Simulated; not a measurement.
# Preparing GaN (F-43m) as a host crystal, part 2 of 2

Aim: the runs on the perfect crystal GaN (F-43m) that a defect calculation needs first.

Plane-wave PAW DFT, r2SCAN; relaxation of the host's cell and atoms; PAW set soft_1 (the session's first sound run).

So far. Step 3 (Dielectric tensors of the host): The electronic dielectric tensor is isotropic, 6.00. The static dielectric tensor is isotropic, 10.56.

## (5) Defect free supercell at the zone centre

Level of this step: plane-wave PAW DFT, r2SCAN; single point of the defect-free host, a test of the k-point sampling; PAW set soft_1.

System of this step: GaN (F-43m). The cell holds 54 atoms: 27 Ga and 27 N. Its edges and angles: a = 9.542 Å, b = 9.542 Å, c = 9.542 Å, α = 60.0°, β = 60.0°, γ = 60.0°.

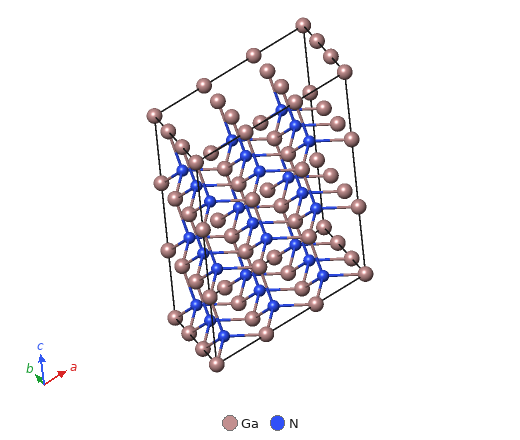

The cell of this step (gallium pink, nitrogen blue). Bonds to atoms that aren't drawn are left out. Some periodic images of atoms are drawn too.

Input file pristine.sampling_gamma/input.yaml:

```yaml
crystal:
  lattice:
    - [0.0, 6.7472908487, 6.7472908487]
    - [6.7472908487, 0.0, 6.7472908487]
    - [6.7472908487, 6.7472908487, 0.0]
  atoms:
    - { symbol: Ga, position: [0.0, 0.0, 0.0] }
    - { symbol: "N", position: [0.0833333333, 0.0833333333, 0.0833333333] }
    - { symbol: Ga, position: [0.0, 0.0, 0.3333333333] }
    - { symbol: "N", position: [0.0833333333, 0.0833333333, 0.4166666667] }
    - { symbol: Ga, position: [0.0, 0.0, 0.6666666667] }
    - { symbol: "N", position: [0.0833333333, 0.0833333333, 0.75] }
    - { symbol: Ga, position: [0.0, 0.3333333333, 0.0] }
    - { symbol: "N", position: [0.0833333333, 0.4166666667, 0.0833333333] }
    - { symbol: Ga, position: [0.0, 0.3333333333, 0.3333333333] }
    - { symbol: "N", position: [0.0833333333, 0.4166666667, 0.4166666667] }
    - { symbol: Ga, position: [0.0, 0.3333333333, 0.6666666667] }
    - { symbol: "N", position: [0.0833333333, 0.4166666667, 0.75] }
    - { symbol: Ga, position: [0.0, 0.6666666667, 0.0] }
    - { symbol: "N", position: [0.0833333333, 0.75, 0.0833333333] }
    - { symbol: Ga, position: [0.0, 0.6666666667, 0.3333333333] }
    - { symbol: "N", position: [0.0833333333, 0.75, 0.4166666667] }
    - { symbol: Ga, position: [0.0, 0.6666666667, 0.6666666667] }
    - { symbol: "N", position: [0.0833333333, 0.75, 0.75] }
    - { symbol: Ga, position: [0.3333333333, 0.0, 0.0] }
    - { symbol: "N", position: [0.4166666667, 0.0833333333, 0.0833333333] }
    - { symbol: Ga, position: [0.3333333333, 0.0, 0.3333333333] }
    - { symbol: "N", position: [0.4166666667, 0.0833333333, 0.4166666667] }
    - { symbol: Ga, position: [0.3333333333, 0.0, 0.6666666667] }
    - { symbol: "N", position: [0.4166666667, 0.0833333333, 0.75] }
    - { symbol: Ga, position: [0.3333333333, 0.3333333333, 0.0] }
    - { symbol: "N", position: [0.4166666667, 0.4166666667, 0.0833333333] }
    - { symbol: Ga, position: [0.3333333333, 0.3333333333, 0.3333333333] }
    - { symbol: "N", position: [0.4166666667, 0.4166666667, 0.4166666667] }
    - { symbol: Ga, position: [0.3333333333, 0.3333333333, 0.6666666667] }
    - { symbol: "N", position: [0.4166666667, 0.4166666667, 0.75] }
    - { symbol: Ga, position: [0.3333333333, 0.6666666667, 0.0] }
    - { symbol: "N", position: [0.4166666667, 0.75, 0.0833333333] }
    - { symbol: Ga, position: [0.3333333333, 0.6666666667, 0.3333333333] }
    - { symbol: "N", position: [0.4166666667, 0.75, 0.4166666667] }
    - { symbol: Ga, position: [0.3333333333, 0.6666666667, 0.6666666667] }
    - { symbol: "N", position: [0.4166666667, 0.75, 0.75] }
    - { symbol: Ga, position: [0.6666666667, 0.0, 0.0] }
    - { symbol: "N", position: [0.75, 0.0833333333, 0.0833333333] }
    - { symbol: Ga, position: [0.6666666667, 0.0, 0.3333333333] }
    - { symbol: "N", position: [0.75, 0.0833333333, 0.4166666667] }
    - { symbol: Ga, position: [0.6666666667, 0.0, 0.6666666667] }
    - { symbol: "N", position: [0.75, 0.0833333333, 0.75] }
    - { symbol: Ga, position: [0.6666666667, 0.3333333333, 0.0] }
    - { symbol: "N", position: [0.75, 0.4166666667, 0.0833333333] }
    - { symbol: Ga, position: [0.6666666667, 0.3333333333, 0.3333333333] }
    - { symbol: "N", position: [0.75, 0.4166666667, 0.4166666667] }
    - { symbol: Ga, position: [0.6666666667, 0.3333333333, 0.6666666667] }
    - { symbol: "N", position: [0.75, 0.4166666667, 0.75] }
    - { symbol: Ga, position: [0.6666666667, 0.6666666667, 0.0] }
    - { symbol: "N", position: [0.75, 0.75, 0.0833333333] }
    - { symbol: Ga, position: [0.6666666667, 0.6666666667, 0.3333333333] }
    - { symbol: "N", position: [0.75, 0.75, 0.4166666667] }
    - { symbol: Ga, position: [0.6666666667, 0.6666666667, 0.6666666667] }
    - { symbol: "N", position: [0.75, 0.75, 0.75] }
basis:
  ecutwfc: 500
  xc_grid: 2
hamiltonian:
  xc: r2scan
  pseudopotentials: { kind: paw, paw: { folder: soft_1 } }
kpoints:
  mp_grid: { grid: [1, 1, 1] }
scf:
  occupations: { method: fermi_dirac, width: 0.01 }
  max_iter: 100
  lower_state_search: "off"
checkpoint:
  write: "../pristine.sampling_gamma.run"
  compress: false
  write_wavefunctions: false
  write_every: 100000
```

Run with:

```sh
dft run input.yaml --threads 32 --pin off --max-ram 84787MiB --backend cuda --events-out ev --progress --plain --runs-dir out --max-vram 78GiB
```

Numbers of over 12 decimals in the logs are rounded to 6 here.

The log of the run:

```text
[...]
GPU FFT provider: cuFFT
GPU libraries: cuBLAS 13.8.1, cuFFT 12.4.0, cuSOLVER 12.3.2
[...]
Crystal: 54 atoms, lattice volume = 614.353 Å³
Basis set: ecut = 500 eV, 15593 PW (Γ), exchange–correlation on 144×144×144 points (8 copies of the dense FFT grid, shifted against one another)
Bands: 297, of which v1, the nominal top of the filled ones, is band 243 counted from 1 (242 counted from 0)
Symmetry: 648 space group operations
[...]
k-points: 1
[...]
GPU buffer pool allocated for 373248 grid points (all kernels)
[...]
SCF iter   1: F=-112727.109717 eV  HF=-112769.737720 eV  |Δ(HF+E_count)|=         —  Δρ=1.21e-1  dr2=7.51e1  dr2_τ=8.78e0  Hψ=867
[...]
SCF iter   3: F=-112754.321215 eV  HF=-112754.503874 eV  |Δ(HF+E_count)|=    1.15e0  Δρ=1.87e-2  dr2=1.61e0  dr2_τ=1.01e-1  Hψ=342
automatic band count: iteration 3 solves 281 bands in place of 297: the levels show a gap, and the empty bands left out lie too high to hold charge; the band table lists the bands solved (type scf.n_extra_bands for more)
SCF iter   4: F=-112754.480083 eV  HF=-112754.457390 eV  |Δ(HF+E_count)|=   4.65e-2  Δρ=3.60e-3  dr2=4.91e-2  dr2_τ=2.58e-3  Hψ=342
[...]
SCF iter   9: F=-112754.489043 eV  HF=-112754.489043 eV  |Δ(HF+E_count)|=   1.21e-6  Δρ=3.75e-6  dr2=5.16e-8  dr2_τ=1.25e-9  Hψ=775
SCF 1 converged in 9 iterations: F = -112754.489043 eV  dr2 = 5.16e-8
[...]
SCF converged after 9 iterations
Free energy (F): -112754.489043 eV
[...]
Internal energy: -112754.489043 eV  (E = F + TS)
E sigma→0 (E₀):  -112754.489043 eV
Fermi energy:    10.656260 eV
[...]
```

It took 1.1 s on 1 × NVIDIA GB200 with 32 threads of Arm Neoverse V2, shared host; peak memory 1.2 GiB.

## (6) Defect free supercell at the quarter point

The supercell is run at one point off the zone centre, to see how far that sampling misses the dense mesh.

pristine.sampling_quarter/input.yaml, as its differences from pristine.sampling_gamma/input.yaml of step 5:

```diff
@@ -67,3 +67,3 @@
 kpoints:
-  mp_grid: { grid: [1, 1, 1] }
+  mp_grid: { grid: [1, 1, 1], shift: [0.25, 0.25, 0.25] }
 scf:
@@ -73,3 +73,3 @@
 checkpoint:
-  write: "../pristine.sampling_gamma.run"
+  write: "../pristine.sampling_quarter.run"
   compress: false
```

The log of the run:

```text
[...]
GPU FFT provider: cuFFT
GPU libraries: cuBLAS 13.8.1, cuFFT 12.4.0, cuSOLVER 12.3.2
[...]
Crystal: 54 atoms, lattice volume = 614.353 Å³
Basis set: ecut = 500 eV, 15593 PW (Γ), exchange–correlation on 144×144×144 points (8 copies of the dense FFT grid, shifted against one another)
Bands: 297, of which v1, the nominal top of the filled ones, is band 243 counted from 1 (242 counted from 0)
Symmetry: 162 space group operations
k-points: 1
[...]
GPU buffer pool allocated for 373248 grid points (all kernels)
[...]
SCF iter   1: F=-112733.044734 eV  HF=-112772.471901 eV  |Δ(HF+E_count)|=         —  Δρ=1.18e-1  dr2=7.03e1  dr2_τ=8.19e0  Hψ=936
[...]
SCF iter   9: F=-112758.556231 eV  HF=-112758.556231 eV  |Δ(HF+E_count)|=   1.26e-6  Δρ=4.00e-6  dr2=6.50e-8  dr2_τ=1.48e-9  Hψ=814
SCF 1 converged in 9 iterations: F = -112758.556231 eV  dr2 = 6.50e-8
[...]
SCF converged after 9 iterations
Free energy (F): -112758.556231 eV
[...]
Internal energy: -112758.556231 eV  (E = F + TS)
E sigma→0 (E₀):  -112758.556231 eV
Fermi energy:    10.877720 eV
[...]
```

It took 1.9 s on 1 × NVIDIA GB200 with 32 threads; peak memory 1.4 GiB.

## (7) Summary of results

| Quantity | Value |
| --- | --- |
| primitive cell vectors, lengths | 3.181, 3.181, 3.181 Å |
| electronic dielectric constant | 6.00 |
| static dielectric constant | 10.56 |
| gap on the k-mesh of the response run (PBEsol) | 1.70 eV |
| energy an atom at the zone centre alone less that on the dense mesh | 0.142 eV |
| energy an atom at one point at (¼, ¼, ¼) less that on the dense mesh | 0.067 eV |

What this shows: The k-mesh can miss the band edges, so this gap is an upper bound at this level. All at zero temperature.

[Logs are printed without paths, hosts, clocks, repeated set-up lines and the standing remarks that a program may print on its own settings, such as how far it seeks lower states.]

[Hosts, paths, dates, database ids (printed as entryN), source tags and the programs' standing remarks are cut or masked in the printed files.]

[Runs of the host that timed out are not shown.]

[For some hosts the program warned that the k-mesh of the response run may be too coarse for force constants and the static dielectric constant; such warnings are not always shown.]

[The program warned that the k-mesh of a response run behind this text may be too coarse: force constants, and the static dielectric constant and all else formed from them, are not shown converged.]
